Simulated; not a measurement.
# Si: single-point calculation

- system: Si (defect cell, 15 atoms in the cell)
- method: DFT, r2SCAN, plane waves, PAW, no spin polarisation (unnamed code)

The structure derives from a Materials Project entry.

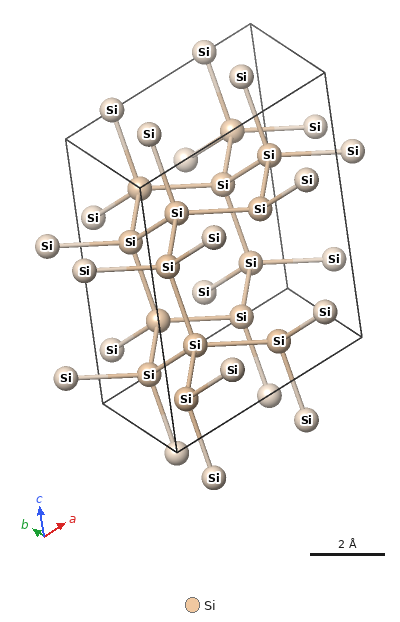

Figure 1. The input geometry (ball-and-stick view of the cell of the calculation, seen slightly off an axis; neighbours outside the cell are drawn fainter). Near neighbours in the crystal (not all of them lie inside the picture): Si has 3 Si at 2.36 Å; Si has 4 Si at 2.35 to 2.36 Å.

### Input file
```yaml
crystal:
  lattice:
    - [0.0, 5.44370238, -5.44370238]
    - [5.44370238, 5.44370238, 0.0]
    - [5.44370238, 0.0, -5.44370238]
  atoms:
    - { symbol: Si, position: [0.1253309539, 0.124889682, 0.124889682] }
    - { symbol: Si, position: [0.1250967644, 0.6250967644, 0.1247097068] }
    - { symbol: Si, position: [0.624889682, 0.124889682, 0.124889682] }
    - { symbol: Si, position: [0.624889682, 0.6253309539, 0.124889682] }
    - { symbol: Si, position: [0.1250967644, 0.1247097068, 0.6250967644] }
    - { symbol: Si, position: [0.1250967644, 0.6250967644, 0.6250967644] }
    - { symbol: Si, position: [0.624889682, 0.124889682, 0.6253309539] }
    - { symbol: Si, position: [0.6247097068, 0.6250967644, 0.6250967644] }
    - { symbol: Si, position: [0.2494937919, 0.7494937919, 0.2505062081] }
    - { symbol: Si, position: [0.2494937919, 0.2505062081, 0.2505062081] }
    - { symbol: Si, position: [0.7505062081, 0.7494937919, 0.2505062081] }
    - { symbol: Si, position: [0.25, 0.75, 0.75] }
    - { symbol: Si, position: [0.2494937919, 0.2505062081, 0.7494937919] }
    - { symbol: Si, position: [0.7505062081, 0.7494937919, 0.7494937919] }
    - { symbol: Si, position: [0.7505062081, 0.2505062081, 0.7494937919] }
basis:
  ecutwfc: "600 eV"
  xc_grid: 3
kpoints:
  mp_grid: { grid: [2, 2, 2], shift: [0.0, 0.0, 0.0] }
hamiltonian:
  xc: r2scan
  pseudopotentials: { kind: paw, source: jth }
scf:
  occupations: { method: fermi_dirac, width: 0.05 }
output:
  forces: true
  eigenvalues: true
```

Launch command:
```bash
dft run input.yaml --threads 8 --pin off --max-ram 20480MiB --backend cpu --events-out ev --progress --plain --runs-dir out
```

### Output
```
Warning: [file] the checks of this Si dataset prove no rule for summing its radial tables, as where they were carried onto another mesh than they were made on, and Gregory's rule is taken, under which a leading mesh point left out moves its sums only by what lay on the interval it spanned. That does not make them correct, and they differ from Quantum ESPRESSO's on this file; a re-export a fraction of a mesh step off can move them. hamiltonian.pseudopotentials.radial_quadrature: simpson_from_first_knot sums it by `pw.x`'s rule; on a PAW file no value gives `pw.x`'s numbers. What more to know: hamiltonian.pseudopotentials.radial_quadrature, in the input reference
Engine: dft, x86_64-unknown-linux-gnu
Pseudopotentials: kind: paw
Pseudopotential: Si, paw, valence charge 4, recommended cutoff 390 eV (normal), Si.paw
Functional definition: r2SCAN
  parameter k0 = 0.174
  parameter k1 = 0.065
  parameter a1 = 4.9479
  exchange = r2scan_x(k0 = k0, k1 = k1, a1 = a1)
  correlation = r2scan_c
Crystal: 15 atoms, lattice volume = 322.636 Å³
Basis set: ecut = 600 eV, 10849 PW (Γ), exchange–correlation on 240×240×240 points (27 copies of the dense FFT grid, shifted against one another)
Bands: 45, of which v1, the nominal top of the filled ones, is band 30 counted from 1 (29 counted from 0)
Symmetry: 24 space group operations
Space group: F-43m (ITA 216), of the structure as read, at distance tolerance 6.9e-5 Å
k-points: 3 of 8
Non-local potential: Si, projectors of the file, l = 0: 2, l = 1: 2
PAW form: soft (Blöchl's): semilocal exchange-correlation on the pseudo side does not see the compensation charge
PAW frozen core: Si, regenerated for the run's functional (the file was generated under x = pbe(κ = 0.804, μ = 0.2195149727645171), c = pbe(β = 0.06672455060314922))
PAW one-centre angular grid: Si, 302 points (default); XC on 160 Gauss nodes
Initial density: superposition of atomic densities (chi_scale 0.1, normalization cell)
Initial wavefunctions: pseudopotential atomic-orbital guess
Functional: x = r2scan, c = r2scan; τ floored in thin density (d = 2e-4 eV/Å³)
SCF iter   1: F=—  HF=-9580.869413 eV  |F-HF|=—  |Δ(HF+E_count)|=         —  Δρ=4.41e-2  dr2=6.02e0  dr2_τ=1.04e-1  ethr=3.10e-3  ⟨swp⟩=14.3  Hψ=1172  notcnv=0  defer=1
preconditioner: auto → Resta (q_TF=auto, 2.061 Å⁻¹)  ε∞=4.7  [insulator: Δε(μ)=1.387 eV  Ē_g=8.270 eV  σ=0.050 eV  W_gap=0.73  n_scr=58 (ndim 8)  ℏωp=16.0 eV  f_vac=0.004  D(μ)=4.15/eV (n_scr^D=14)  ε∞_Penn≈4.7]
SCF iter   2: F=—  HF=-9580.631880 eV  |F-HF|=—  |Δ(HF+E_count)|=   2.38e-1  Δρ=2.61e-2  dr2=1.97e0  dr2_τ=5.51e-3  ethr=3.10e-3  ⟨swp⟩=3.3  Hψ=274  notcnv=0  defer=8
SCF iter   3: F=—  HF=-9580.734146 eV  |F-HF|=—  |Δ(HF+E_count)|=   1.02e-1  Δρ=2.45e-3  dr2=2.94e-2  dr2_τ=6.39e-4  ethr=3.10e-3  ⟨swp⟩=4.7  Hψ=254  notcnv=0  defer=8
SCF iter   4: F=—  HF=-9580.835466 eV  |F-HF|=—  |Δ(HF+E_count)|=   1.01e-1  Δρ=1.83e-3  dr2=5.09e-3  dr2_τ=1.02e-2  ethr=4.90e-5  ⟨swp⟩=5.3  Hψ=567  notcnv=0  defer=11
SCF iter   5: F=—  HF=-9580.841361 eV  |F-HF|=—  |Δ(HF+E_count)|=   5.89e-3  Δρ=1.06e-3  dr2=1.13e-3  dr2_τ=7.09e-3  ethr=8.48e-6  ⟨swp⟩=4.3  Hψ=460  notcnv=0  defer=11
SCF iter   6: F=—  HF=-9580.828281 eV  |F-HF|=—  |Δ(HF+E_count)|=   1.31e-2  Δρ=2.06e-4  dr2=1.04e-4  dr2_τ=2.77e-4  ethr=1.88e-6  ⟨swp⟩=4.0  Hψ=401  notcnv=0  defer=11
SCF iter   7: F=—  HF=-9580.828192 eV  |F-HF|=—  |Δ(HF+E_count)|=   8.91e-5  Δρ=1.47e-4  dr2=2.13e-5  dr2_τ=1.16e-4  ethr=1.73e-7  ⟨swp⟩=5.0  Hψ=456  notcnv=0  defer=11
SCF iter   8: F=—  HF=-9580.828107 eV  |F-HF|=—  |Δ(HF+E_count)|=   8.51e-5  Δρ=3.63e-5  dr2=1.77e-6  dr2_τ=5.98e-6  ethr=3.55e-8  ⟨swp⟩=4.3  Hψ=420  notcnv=0  defer=11
SCF iter   9: F=—  HF=-9580.828096 eV  |F-HF|=—  |Δ(HF+E_count)|=   1.13e-5  Δρ=1.15e-5  dr2=2.45e-7  dr2_τ=7.59e-7  ethr=2.95e-9  ⟨swp⟩=5.0  Hψ=449  notcnv=0  defer=11
SCF iter  10: F=—  HF=-9580.828096 eV  |F-HF|=—  |Δ(HF+E_count)|=   1.09e-7  Δρ=7.36e-6  dr2=5.18e-8  dr2_τ=1.54e-7  ethr=1.67e-10  ⟨swp⟩=27.0  Hψ=1170  notcnv=0
SCF iter  11: F=-9580.828096 eV  HF=-9580.828096 eV  |F-HF|=4.08e-8  |Δ(HF+E_count)|=   4.85e-7  Δρ=2.20e-6  dr2=6.22e-9  dr2_τ=2.11e-8  ethr=8.63e-11  ⟨swp⟩=9.0  Hψ=780  notcnv=0
SCF 1 converged in 11 iterations: F = -9580.828096 eV  dr2 = 6.22e-9
  greatest PAW one-centre occupation: 0.398 electrons in one spin orbital (limit 2), on the Si atom at site 3 (counted from 0), in its partial waves of l = 0
```

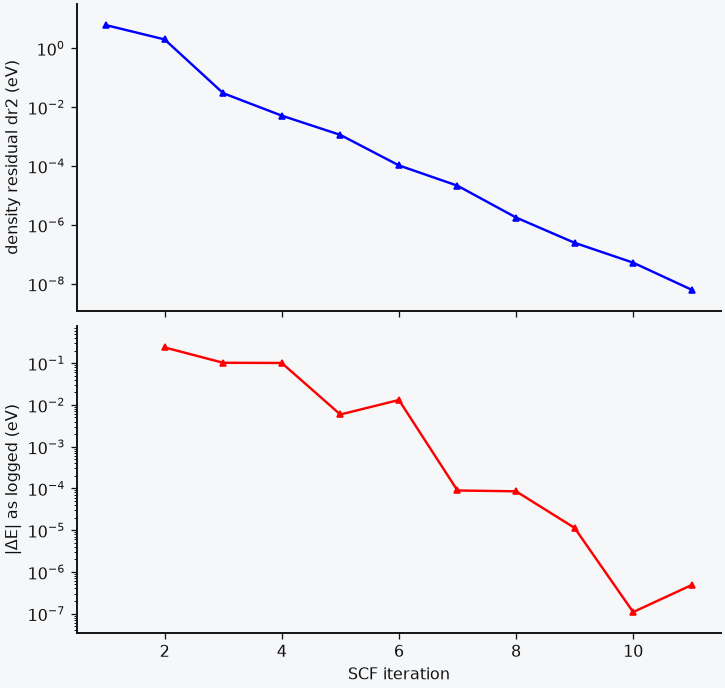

Figure 2. Convergence of the self-consistent field: density residual dr2 and size of the energy change against the SCF iteration. The residual falls at every step.

```
SCF converged after 11 iterations
Free energy (F): -9580.828096 eV
Harris-Foulkes:  -9580.828096 eV  (|F-HF|=4.08e-8)
Internal energy: -9580.793788 eV  (E = F + TS)
E sigma→0 (E₀):  -9580.810942 eV
Entropy (-TS):   -0.034308 eV (-2.287 meV/atom)
Fermi energy:    6.230114 eV
--- Per-component energies (eV) ---
  E_band       = 17.709284
  E_kinetic    = 611.834411
  E_local      = -502.458380  (includes V_loc(G=0)·N_el)
  E_nonlocal   = 369.746700
  E_hartree    = 141.029960
  E_xc         = -883.009189
  E_vxc        = -724.550340  (∫ρ·V_xc dr)
  E_paw        = -7672.641013  (= ΣΔE_a)
  E_vpaw       = -48.204784  (= ΣTr[D̂ρ^β])
  E_aug_tail   = 0.000038  (compensation charges beyond the density's cutoff)
  E_vtau       = 29.281210  (kinetic-family band-sum trace: ∫τ·v_τ [+ j·A + Jᵃ·Aᵃ] dr)
  E_ewald      = -1644.106091
  E_core_change = -1.190225  (= ΣΔE_core)
  E_smearing   = -0.034308  (= −TS)
  E_closure    = 0.000000  (closes the sum)
  Σ components = -9580.828096   (vs F -9580.828096, Δ=0.00e0)
--- Forces (eV/Å), atoms counted from 1 ---
  atom   1  Si     0.00156845    -0.00156845     0.00156845
  atom   2  Si     0.00993500    -0.00993500    -0.00993500
  atom   3  Si     0.00156845     0.00156845    -0.00156845
  atom   4  Si    -0.00156845    -0.00156845    -0.00156845
  atom   5  Si     0.00993500     0.00993500     0.00993500
  atom   6  Si    -0.00993500    -0.00993500     0.00993500
  atom   7  Si    -0.00156845     0.00156845     0.00156845
  atom   8  Si    -0.00993500     0.00993500    -0.00993500
  atom   9  Si    -0.00000000    -0.00264672     0.00000000
  atom  10  Si     0.00264672    -0.00000000     0.00000000
  atom  11  Si    -0.00000000    -0.00000000    -0.00264672
  atom  12  Si    -0.00000000    -0.00000000     0.00000000
  atom  13  Si    -0.00000000    -0.00000000     0.00264672
  atom  14  Si    -0.00264672    -0.00000000     0.00000000
  atom  15  Si    -0.00000000     0.00264672     0.00000000
  max |Σ_I F_I| component: 3.22e-16 eV/Å
--- Band table (eV) ---
  k-point 0: bands = ["-6.8341", "-4.5587", "-4.5587", "-4.5587", "-3.9568", "-2.6941", "-2.6941", "-2.5375", "-2.5375", "-2.5375", "-2.0470", "-1.4597", "-1.4597", "-1.4597", "2.0058", "2.4635", "2.4635", "2.4635", "2.8948", "2.8948", "2.8948", "4.1795", "4.1795", "4.1855", "4.1855", "4.1855", "4.9654", "4.9654", "4.9654", "6.5588", "6.5588", "6.5588", "6.5997", "6.6298", "6.6298", "7.2204", "7.2204", "7.2204", "7.4949", "7.4949", "7.4949", "8.4911", "8.4911", "8.4911", "8.6198"]
  k-point 1: bands = ["-6.1726", "-5.8566", "-4.2072", "-4.2072", "-4.1594", "-4.0407", "-4.0407", "-2.6621", "-1.1926", "-1.1926", "-1.1923", "-0.7687", "-0.7687", "0.8781", "1.4650", "1.6295", "1.7759", "1.7759", "1.9890", "1.9890", "3.1030", "3.1435", "3.1435", "3.1784", "3.3364", "3.8516", "3.8516", "4.6535", "4.6535", "4.7059", "6.6887", "6.6887", "7.2322", "7.2322", "7.2437", "7.5381", "7.7141", "7.7141", "7.8715", "9.2717", "9.2717", "10.0235", "10.0235", "10.1075", "10.4816"]
  k-point 2: bands = ["-5.8488", "-5.6825", "-4.8717", "-4.8225", "-4.8225", "-3.9260", "-2.5380", "-2.3386", "-2.3386", "-1.3115", "-0.0678", "-0.0575", "-0.0575", "1.0882", "1.4685", "1.4873", "1.4873", "1.5321", "1.6123", "1.7374", "2.0345", "2.0345", "3.5014", "3.5014", "3.6983", "3.6983", "3.8545", "4.0288", "4.1091", "4.4349", "6.3110", "6.3110", "6.9951", "7.1091", "8.2371", "8.2371", "8.5975", "8.7138", "9.6147", "10.1937", "10.2374", "10.2638", "10.2638", "10.5479", "10.6218"]
```

### Key numbers

```json
{"quantity": "outcome", "value": "converged"}
{"quantity": "electrons treated", "value": "60"}
{"quantity": "free energy", "value": "−9580.8281 eV"}
{"quantity": "Fermi energy", "value": "6.230 eV"}
{"quantity": "gap on the k-point mesh", "value": "none (metallic)"}
{"quantity": "largest force (length of the vector)", "value": "0.017 eV/Å"}
{"quantity": "hardware", "value": "8 threads of Intel Xeon @ 2.50GHz (Skylake/Cascade Lake), 189 GiB of memory available, shared host"}
{"quantity": "wall time", "value": "19 s (CPU time 51 s)"}
{"quantity": "peak memory", "value": "1.6 GiB"}
```

Settings chosen away from the usual ones: basis.ecutwfc set to 600 eV (from 500); hamiltonian.pseudopotentials set to {"kind": "paw", "source": "jth"}; scf.occupations.method set to fermi_dirac (from gaussian); scf.occupations.width set to 0.05 (from 0.02). The k-point mesh is coarse for a cell of this size, so the results may not be converged.
